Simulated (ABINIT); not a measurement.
Run report: C, effective mass calculation (part 1 of 3)

The run: effective mass calculation of C (P6₃/mmc, 4 atoms in the cell). Method and program: Kohn-Sham DFT of a periodic cell, LDA, HGH LDA, no spin polarisation (ABINIT 10.8.3).

The structure derives from an entry of the Crystallography Open Database.

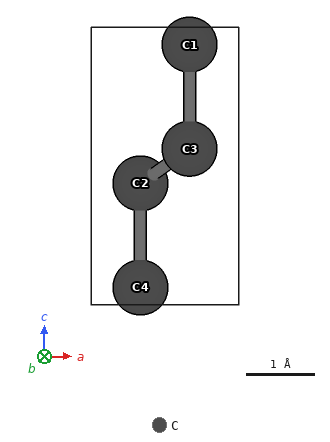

Fig. 1: The structure (ball-and-stick view of the cell of the calculation, along the b axis; atoms are numbered from 1 in the order of the input). An atom can appear more than once, as a periodic image.

**Input**
```
# Datasets
ndtset 3

# Pseudopotentials
pp_dirpath "./"
pseudos "C.hgh"

# Structure
acell 4.7660782589 4.7660782589 7.7830260169
rprim
     1.0000000000     0.0000000000     0.0000000000
    -0.5000000000     0.8660254038     0.0000000000
     0.0000000000     0.0000000000     1.0000000000
ntypat 1
znucl 6
natom 4
typat 1 1 1 1
xred
            2/3            1/3   0.9375000000
            1/3            2/3   0.4375000000
            2/3            1/3   0.5625000000
            1/3            2/3   0.0625000000

# Plane-wave basis
ecut 45.0

# Exchange and correlation
ixc 7

# Bands and occupations
occopt 1

# SCF cycle
nstep 80
diemac 6.0

# Output
iomode 3
prteig 0
prtebands 0

# Dataset 1: ground state
kptopt1 1
ngkpt1 8 8 5
nshiftk1 1
shiftk1 0.0 0.0 0.0
nband1 8
tolvrs1 1.0e-14
prtden1 1
prtwf1 0

# Datasets 2 and 3: the band edges
kptopt2 0
nkpt2 2
kpt2
  0.0 0.0 0.0
  1/3 1/3 0.0
istwfk2 2*1
nband2 14
getden2 1
kptopt3 0
nkpt3 2
kpt3
  0.0 0.0 0.0
  1/3 1/3 0.0
istwfk3 2*1
nband3 14
getden3 1

# Dataset 2: bands at fixed density
iscf2 -2
nbdbuf2 2
tolwfr2 1.0e-20
nstep2 200

# Dataset 3: effective masses
iscf3 -3
getwfk3 2
rfelfd3 2
rfdir3 1 1 1
nqpt3 1
qpt3 0.0 0.0 0.0
tolwfr3 1.0e-20
nbdbuf3 2
nstep3 200
efmas3 1
efmas_bands3 7 8 9 9
efmas_calc_dirs3 1
efmas_n_dirs3 5
efmas_dirs3
  1 0 0
  0 1 0
  0 0 1
  1 1 0
  1 1 1
efmas_ntheta3 60
prtwf3 0
prtden3 0
prtpot3 0
```

Machine: 1 thread of Arm Neoverse V1, 112 GiB of memory available, shared host.

Launch command:
```bash
abinit run.abi > log 2>&1
```

**What the program printed**
```
.Version 10.8.3 of ABINIT
 DATASET    1 : space group P6_3/m m c (#194); Bravais hP (primitive hexag.)
================================================================================
 Values of the parameters that define the memory need for DATASET  1.
     intxc =       0    ionmov =       0      iscf =       7    lmnmax =       1
     lnmax =       1     mgfft =      48  mpssoang =       2    mqgrid =    3001
     natom =       4  nloc_mem =       1    nspden =       1   nspinor =       1
    nsppol =       1      nsym =      24    n1xccc =       0    ntypat =       1
    occopt =       1   xclevel =       1
       mpw =        2220          nfft =       43200          nkpt =          30
================================================================================
================================================================================

 DATASET    2 : space group P6_3/m m c (#194); Bravais hP (primitive hexag.)
================================================================================
 Values of the parameters that define the memory need for DATASET  2.
     intxc =       0    ionmov =       0      iscf =      -2    lmnmax =       1
     lnmax =       1     mgfft =      48  mpssoang =       2    mqgrid =    3001
     natom =       4  nloc_mem =       1    nspden =       1   nspinor =       1
    nsppol =       1      nsym =      24    n1xccc =       0    ntypat =       1
    occopt =       1   xclevel =       1
       mpw =        2213          nfft =       43200          nkpt =           2
================================================================================
================================================================================

 DATASET    3 : space group P6_3/m m c (#194); Bravais hP (primitive hexag.)
================================================================================
 Values of the parameters that define the memory need for DATASET  3 (RF).
     intxc =       0      iscf =      -3    lmnmax =       1     lnmax =       1
     mgfft =      48  mpssoang =       2    mqgrid =    3001     natom =       4
  nloc_mem =       1    nspden =       1   nspinor =       1    nsppol =       1
      nsym =      24    n1xccc =       0    ntypat =       1    occopt =       1
   xclevel =       1
      nfft =       43200          nkpt =           2
================================================================================
================================================================================

--------------------------------------------------------------------------------
------------- Echo of variables that govern the present computation ------------
--------------------------------------------------------------------------------
 -outvars: echo values of preprocessed input variables --------
            acell      4.7660782589E+00  4.7660782589E+00  7.7830260169E+00 Bohr
              amu      1.20110000E+01
           diemac      6.00000000E+00
             ecut      4.50000000E+01 Hartree
           getden1          0
           getden2          1
           getden3          1
           getwfk1          0
           getwfk2          0
           getwfk3          2
             iscf1          7
             iscf2         -2
             iscf3         -3
              ixc           7
           jdtset        1    2    3
           kptopt1          1
           kptopt2          0
           kptopt3          0
         kptrlatt        8    0    0      0    8    0      0    0    5
          kptrlen1     3.81286261E+01
          kptrlen2     3.00000000E+01
          kptrlen3     3.00000000E+01
            natom           4
            nband1          8
            nband2         14
            nband3         14
           nbdbuf1          0
           nbdbuf2          2
           nbdbuf3          2
           ndtset           3
            ngfft          30      30      48
             nkpt1         30
             nkpt2          2
             nkpt3          2
             nqpt1          0
             nqpt2          0
             nqpt3          1
            nstep1         80
            nstep2        200
            nstep3        200
             nsym          24
           ntypat           1
        optdriver1          0
        optdriver2          0
        optdriver3          1
           prtden1          1
           prtden2          1
           prtden3          0
        prtebands           0
           prteig           0
            prtwf1          0
            prtwf2          1
            prtwf3          0
           rfelfd1          0
           rfelfd2          0
           rfelfd3          2
            rprim      1.0000000000E+00  0.0000000000E+00  0.0000000000E+00
                      -5.0000000000E-01  8.6602540380E-01  0.0000000000E+00
                       0.0000000000E+00  0.0000000000E+00  1.0000000000E+00
           shiftk1     0.00000000E+00  0.00000000E+00  0.00000000E+00
           shiftk2     5.00000000E-01  5.00000000E-01  5.00000000E-01
           shiftk3     5.00000000E-01  5.00000000E-01  5.00000000E-01
          spgroup         194
           tolvrs1     1.00000000E-14
           tolvrs2     0.00000000E+00
           tolvrs3     0.00000000E+00
           tolwfr1     0.00000000E+00
           tolwfr2     1.00000000E-20
           tolwfr3     1.00000000E-20
            typat      1  1  1  1
           useylm1          0
           useylm2          0
           useylm3          1
           xangst      1.2610499991E+00  7.2806755648E-01  3.8611874974E+00
                      -4.6668224808E-17  1.4561351130E+00  1.8018874988E+00
                       1.2610499991E+00  7.2806755648E-01  2.3167124984E+00
                      -4.6668224808E-17  1.4561351130E+00  2.5741249983E-01
            xcart      2.3830391295E+00  1.3758482829E+00  7.2965868908E+00
                      -8.8190163670E-17  2.7516965658E+00  3.4050738824E+00
                       2.3830391295E+00  1.3758482829E+00  4.3779521345E+00
                      -8.8190163670E-17  2.7516965658E+00  4.8643912606E-01
             xred      6.6666666667E-01  3.3333333333E-01  9.3750000000E-01
                       3.3333333333E-01  6.6666666667E-01  4.3750000000E-01
                       6.6666666667E-01  3.3333333333E-01  5.6250000000E-01
                       3.3333333333E-01  6.6666666667E-01  6.2500000000E-02
            znucl        6.00000

================================================================================

 chkinp: Checking input parameters for consistency, jdtset=   1.

 chkinp: Checking input parameters for consistency, jdtset=   2.

 chkinp: Checking input parameters for consistency, jdtset=   3.

================================================================================
== DATASET  1 ==================================================================

--- !DatasetInfo
iteration_state: {dtset: 1, }
dimensions: {natom: 4, nkpt: 30, mband: 8, nsppol: 1, nspinor: 1, nspden: 1, mpw: 2220, }
cutoff_energies: {ecut:  45.0, pawecutdg:  -1.0, }
electrons: {nelect:   1.60000000E+01, charge:   0.00000000E+00, occopt:   1.00000000E+00, tsmear:   1.00000000E-02, }
meta: {optdriver: 0, ionmov: 0, optcell: 0, iscf: 7, paral_kgb: 0, }
...

 Exchange-correlation functional for the present dataset will be:
  LDA: Perdew-Wang 92 LSD fit to Ceperley-Alder data - ixc=7
  J.P.Perdew and Y.Wang, PRB 45, 13244 (1992)

 Real(R)+Recip(G) space primitive vectors, cartesian coordinates (Bohr,Bohr^-1):
 R(1)=  4.7660783  0.0000000  0.0000000  G(1)=  0.2098161  0.1211374  0.0000000
 R(2)= -2.3830391  4.1275448  0.0000000  G(2)=  0.0000000  0.2422748  0.0000000
 R(3)=  0.0000000  0.0000000  7.7830260  G(3)=  0.0000000  0.0000000  0.1284847
 Unit cell volume ucvol=  1.5310926E+02 bohr^3
 Angles (23,13,12)=  9.00000000E+01  9.00000000E+01  1.20000000E+02 degrees

 getcut: wavevector=  0.0000  0.0000  0.0000  ngfft=  30  30  48
         ecut(hartree)=     45.000   => boxcut(ratio)=   2.04231

--- Pseudopotential description ------------------------------------------------
- pspini: atom type   1  psp file is ./C.hgh
   6.00000   4.00000     10605                znucl, zion, pspdat
    3    1    1    0      2001   0.00000      pspcod,pspxc,lmax,lloc,mmax,r2well

 pspatm : COMMENT -
  the projectors are not normalized,
  so that the KB energies are not consistent with
  definition in PRB44, 8503 (1991).
  However, this does not influence the results obtained hereafter.

  -1.08606363E+01                                ecore*ucvol(ha*bohr**3)
--------------------------------------------------------------------------------

================================================================================

--- !BeginCycle
iteration_state: {dtset: 1, }
solver: {iscf: 7, nstep: 80, nline: 4, wfoptalg: 0, }
tolerances: {tolvrs: 1.00E-14, }
...

     iter   Etot(hartree)      deltaE(h)  residm     vres2
 ETOT  1  -22.797041041624    -2.280E+01 1.846E-01 1.267E+02
 ETOT  2  -22.843377578495    -4.634E-02 1.321E-04 4.769E-01
 ETOT  3  -22.843461487339    -8.391E-05 7.883E-06 1.240E-02
 ETOT  4  -22.843462539459    -1.052E-06 7.206E-08 1.366E-05
 ETOT  5  -22.843462542271    -2.813E-09 8.166E-09 6.210E-08
 ETOT  6  -22.843462542323    -5.134E-11 1.007E-10 6.049E-10
 ETOT  7  -22.843462542324    -1.208E-12 1.426E-11 1.445E-12
 ETOT  8  -22.843462542325    -5.649E-13 1.607E-13 1.770E-15

 At SCF step    8       vres2   =  1.77E-15 < tolvrs=  1.00E-14 =>converged.

 Cartesian components of stress tensor (hartree/bohr^3)
  sigma(1 1)=  8.97058517E-04  sigma(3 2)=  0.00000000E+00
  sigma(2 2)=  8.97058517E-04  sigma(3 1)=  0.00000000E+00
  sigma(3 3)=  4.20394790E-05  sigma(2 1)=  0.00000000E+00

--- !ResultsGS
iteration_state: {dtset: 1, }
comment   : Summary of ground state results
lattice_vectors:
- [  4.7660783,   0.0000000,   0.0000000, ]
- [ -2.3830391,   4.1275448,   0.0000000, ]
- [  0.0000000,   0.0000000,   7.7830260, ]
lattice_lengths: [   4.76608,    4.76608,    7.78303, ]
lattice_angles: [ 90.000,  90.000, 120.000, ] # degrees, (23, 13, 12)
lattice_volume:   1.5310926E+02
convergence: {deltae: -5.649E-13, res2:  1.770E-15, residm:  1.607E-13, diffor: null, }
etotal    :  -2.28434625E+01
entropy   :   0.00000000E+00
fermie    :   4.96447007E-01
cartesian_stress_tensor: # hartree/bohr^3
- [  8.97058517E-04,   0.00000000E+00,   0.00000000E+00, ]
- [  0.00000000E+00,   8.97058517E-04,   0.00000000E+00, ]
- [  0.00000000E+00,   0.00000000E+00,   4.20394790E-05, ]
pressure_GPa:  -1.8007E+01
xred      :
- [  6.6667E-01,   3.3333E-01,   9.3750E-01,  C]
- [  3.3333E-01,   6.6667E-01,   4.3750E-01,  C]
- [  6.6667E-01,   3.3333E-01,   5.6250E-01,  C]
- [  3.3333E-01,   6.6667E-01,   6.2500E-02,  C]
cartesian_forces: # hartree/bohr
- [ -1.12992069E-28,  -1.95708005E-28,  -6.85934697E-04, ]
- [  1.12992069E-28,   6.52360016E-29,  -6.85934697E-04, ]
- [ -1.12992069E-28,  -6.52360016E-29,   6.85934697E-04, ]
- [  1.12992069E-28,   1.95708005E-28,   6.85934697E-04, ]
force_length_stats: {min:   6.85934697E-04, max:   6.85934697E-04, mean:   6.85934697E-04, }
...

 Integrated electronic density in atomic spheres:
 ------------------------------------------------
 Atom  Sphere_radius  Integrated_density
    1        2.00000          4.68834039
    2        2.00000          4.68834039
    3        2.00000          4.68834039
    4        2.00000          4.68834039
================================================================================

 ----iterations are completed or convergence reached----

 Mean square residual over all n,k,spin=   22.024E-16; max=  16.069E-14
 reduced coordinates (array xred) for    4 atoms
       0.666666666667      0.333333333333      0.937500000000
       0.333333333333      0.666666666667      0.437500000000
       0.666666666667      0.333333333333      0.562500000000
       0.333333333333      0.666666666667      0.062500000000
 rms dE/dt=  3.0823E-03; max dE/dt=  5.3386E-03; dE/dt below (all hartree)
    1       0.000000000000      0.000000000000      0.005338647590
    2      -0.000000000000      0.000000000000      0.005338647590
    3       0.000000000000      0.000000000000     -0.005338647590
    4      -0.000000000000     -0.000000000000     -0.005338647590

 cartesian coordinates (angstrom) at end:
    1      1.26104999913955     0.72806755647788     3.86118749738861
    2     -0.00000000000000     1.45613511295576     1.80188749878135
    3      1.26104999913955     0.72806755647788     2.31671249843317
    4     -0.00000000000000     1.45613511295576     0.25741249982591

 cartesian forces (hartree/bohr) at end:
    1     -0.00000000000000    -0.00000000000000    -0.00068593469669
    2      0.00000000000000     0.00000000000000    -0.00068593469669
    3     -0.00000000000000    -0.00000000000000     0.00068593469669
    4      0.00000000000000     0.00000000000000     0.00068593469669
 frms,max,avg= 3.9602458E-04 6.8593470E-04   0.000E+00  0.000E+00  0.000E+00 h/b

 cartesian forces (eV/Angstrom) at end:
    1     -0.00000000000000    -0.00000000000000    -0.03527218028158
    2      0.00000000000000     0.00000000000000    -0.03527218028158
    3     -0.00000000000000    -0.00000000000000     0.03527218028158
    4      0.00000000000000     0.00000000000000     0.03527218028158
 frms,max,avg= 2.0364403E-02 3.5272180E-02   0.000E+00  0.000E+00  0.000E+00 e/A
 length scales=  4.766078258900  4.766078258900  7.783026016900 bohr
              =  2.522099998279  2.522099998279  4.118599997215 angstroms
 Fermi (or HOMO) energy (hartree) =   0.49645   Average Vxc (hartree)=  -0.49455
 Eigenvalues (hartree) for nkpt=  30  k points:
 kpt#   1, nband=  8, wtk=  0.00313, kpt=  0.0000  0.0000  0.0000 (reduced coord)
  -0.29876   -0.08151   -0.00635    0.37635    0.37635    0.47964    0.49645    0.49645
 prteigrs : prtvol=0 or 1, do not print more k-points.

--- !EnergyTerms
iteration_state     : {dtset: 1, }
comment             : Components of total free energy in Hartree
kinetic             :  1.75483648196620E+01
hartree             :  1.95579719062854E+00
xc                  : -7.06961982185751E+00
Ewald energy        : -2.55367483187010E+01
psp_core            : -7.09338966241833E-02
local_psp           : -1.14211270461568E+01
non_local_psp       :  1.75080453072439E+00
total_energy        : -2.28434625423245E+01
total_energy_eV     : -6.21602282434792E+02
band_energy         :  2.54071579357886E+00
...

 Cartesian components of stress tensor (hartree/bohr^3)
  sigma(1 1)=  8.97058517E-04  sigma(3 2)=  0.00000000E+00
  sigma(2 2)=  8.97058517E-04  sigma(3 1)=  0.00000000E+00
  sigma(3 3)=  4.20394790E-05  sigma(2 1)=  0.00000000E+00

-Cartesian components of stress tensor (GPa)         [Pressure= -1.8007E+01 GPa]
- sigma(1 1)=  2.63923728E+01  sigma(3 2)=  0.00000000E+00
- sigma(2 2)=  2.63923728E+01  sigma(3 1)=  0.00000000E+00
- sigma(3 3)=  1.23684418E+00  sigma(2 1)=  0.00000000E+00

================================================================================
== DATASET  2 ==================================================================

--- !DatasetInfo
iteration_state: {dtset: 2, }
dimensions: {natom: 4, nkpt: 2, mband: 14, nsppol: 1, nspinor: 1, nspden: 1, mpw: 2213, }
cutoff_energies: {ecut:  45.0, pawecutdg:  -1.0, }
electrons: {nelect:   1.60000000E+01, charge:   0.00000000E+00, occopt:   1.00000000E+00, tsmear:   1.00000000E-02, }
meta: {optdriver: 0, ionmov: 0, optcell: 0, iscf: -2, paral_kgb: 0, }
...

 mkfilename : getden/=0, take file _DEN from output of DATASET   1.

 Exchange-correlation functional for the present dataset will be:
  LDA: Perdew-Wang 92 LSD fit to Ceperley-Alder data - ixc=7
  J.P.Perdew and Y.Wang, PRB 45, 13244 (1992)

 Real(R)+Recip(G) space primitive vectors, cartesian coordinates (Bohr,Bohr^-1):
 R(1)=  4.7660783  0.0000000  0.0000000  G(1)=  0.2098161  0.1211374  0.0000000
 R(2)= -2.3830391  4.1275448  0.0000000  G(2)=  0.0000000  0.2422748  0.0000000
 R(3)=  0.0000000  0.0000000  7.7830260  G(3)=  0.0000000  0.0000000  0.1284847
 Unit cell volume ucvol=  1.5310926E+02 bohr^3
 Angles (23,13,12)=  9.00000000E+01  9.00000000E+01  1.20000000E+02 degrees

 getcut: wavevector=  0.0000  0.0000  0.0000  ngfft=  30  30  48
         ecut(hartree)=     45.000   => boxcut(ratio)=   2.04231
--------------------------------------------------------------------------------
```
